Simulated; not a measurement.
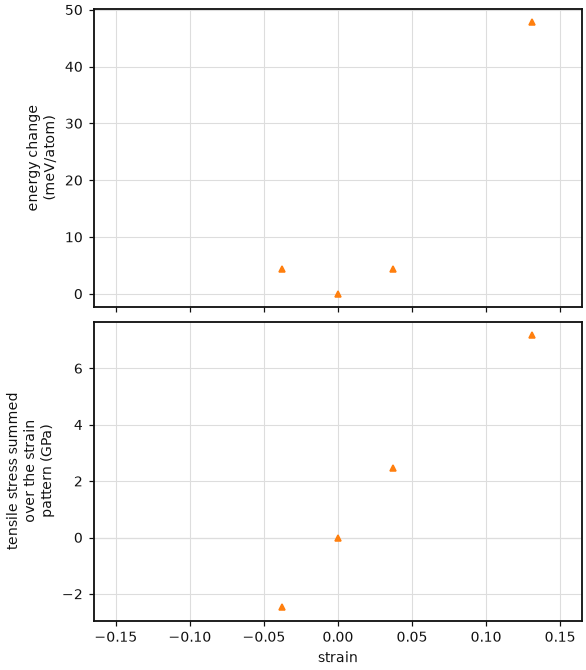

The plot gives the computed energy change and tensile stress summed over the strain pattern against strain for Si, space group I4_1/amd (No. 141).

Starting cell:
```yaml
crystal:
  lattice:
    - [-2.38242, 2.38242, 1.30530]
    - [2.38242, -2.38242, 1.30530]
    - [2.38242, 2.38242, -1.30530]
  atoms:
    - { symbol: Si, position: [0.25000, 0.75000, 0.50000] }
    - { symbol: Si, position: [0.50000, 0.50000, 0.00000] }
```

Calculation: homogeneous strain of a crystal along one Voigt pattern with engineering shear, fractional coordinates fixed, by plane-wave density functional theory with PAW datasets, free energies less that of the undisturbed cell; scalar-relativistic. Level: LDA, no spin polarisation.

wave cutoff 420 eV; k mesh 26×26×26; occupations Gaussian; smearing width 0.15 eV; k shift (0, 0, 0) (mesh steps); start relaxed; strain pattern (0, 0, 0, 1, 0, 0) (xx yy zz yz xz xy with engineering shear).

The points at strain −0.1125, −0.0375, 0.075 and 0.15 follow from computed ones by symmetry.

The points at strain −0.1500, −0.1125, −0.0750, 0.0750, 0.1125 and 0.1500 are left out of the plot. What values does the calculation give there?

| strain | energy change (meV/atom) | tensile stress summed over the strain pattern (GPa) |
| --- | --- | --- |
| −0.1500 | 60.88 | −7.6 |
| −0.1125 | 35.93 | −6.4 |
| −0.0750 | 16.68 | −4.6 |
| 0.0750 | 16.68 | 4.6 |
| 0.1125 | 35.93 | 6.4 |
| 0.1500 | 60.88 | 7.6 |

Cost: 6 of the runs behind this (LDA single point; inputs of 2 atoms) needed 67 s to 3 min of wall time each (median 2.8 min), on one thread of Intel Xeon at 2.5 GHz (Skylake/Cascade Lake). Launch command: `dft run input.yaml --threads 1 --pin off --max-ram 2560MiB --backend cpu --events-out ev --progress --plain --runs-dir out`. The hosts were shared with other jobs. The program was a development build.
